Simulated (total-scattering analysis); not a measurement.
# Heating the zinc-blende solid solution (Cd₀.₅₉,Zn₀.₄₁)Se: energy and volume

512 atoms of the zinc-blende solid solution (Cd₀.₅₉,Zn₀.₄₁)Se were heated step by step at zero pressure. The method: classical molecular dynamics, Stillinger-Weber II-VI potential (Zhou et al., Phys. Rev. B 88, 085309 (2013)). Each point is an average over 5.2 ps; the energy holds the mean potential energy and 3/2 kT of motion.

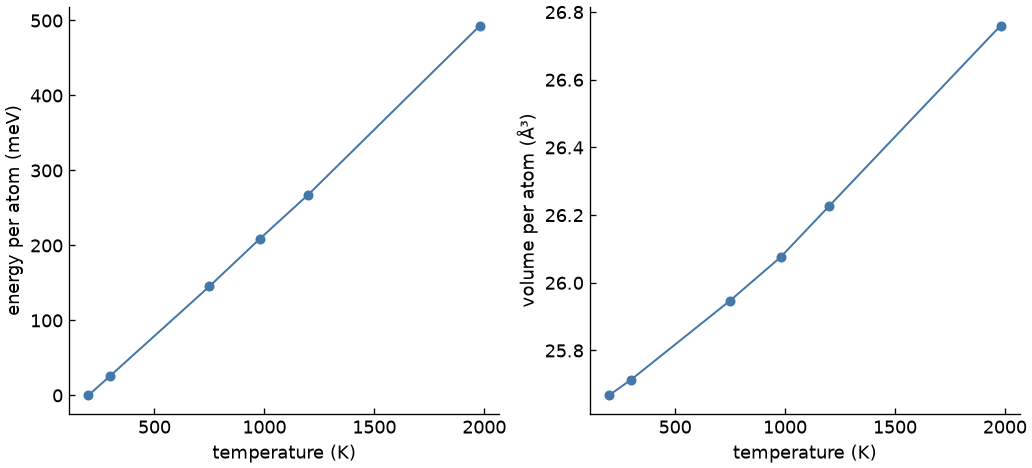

In the crystal the energy rises in a nearly straight line. Up to 750 K its slope is 3.07 k per atom (k is Boltzmann's constant). Classical mechanics gives 3 k for atoms on harmonic springs, half in motion and half in the springs: the rule of Dulong and Petit. Quantum effects, which this run leaves out, would lower it at low temperature. The volume per atom grows with it. A straight line up to 750 K means a linear expansion coefficient of 6.6 × 10⁻⁶ per K (a third of the relative slope of the volume). That is this potential's value, not a measured one. None of the runs shown melted in its few picoseconds. A small perfect crystal without a surface can be heated well beyond its melting point before it melts.

Unless a measurement is named, the values are calculated.

The run (LAMMPS, dynamics of 29500 steps in all, Zn13Cd19Se32, 512 atoms) took 32 s on 1 thread of Arm Neoverse V2, shared host.
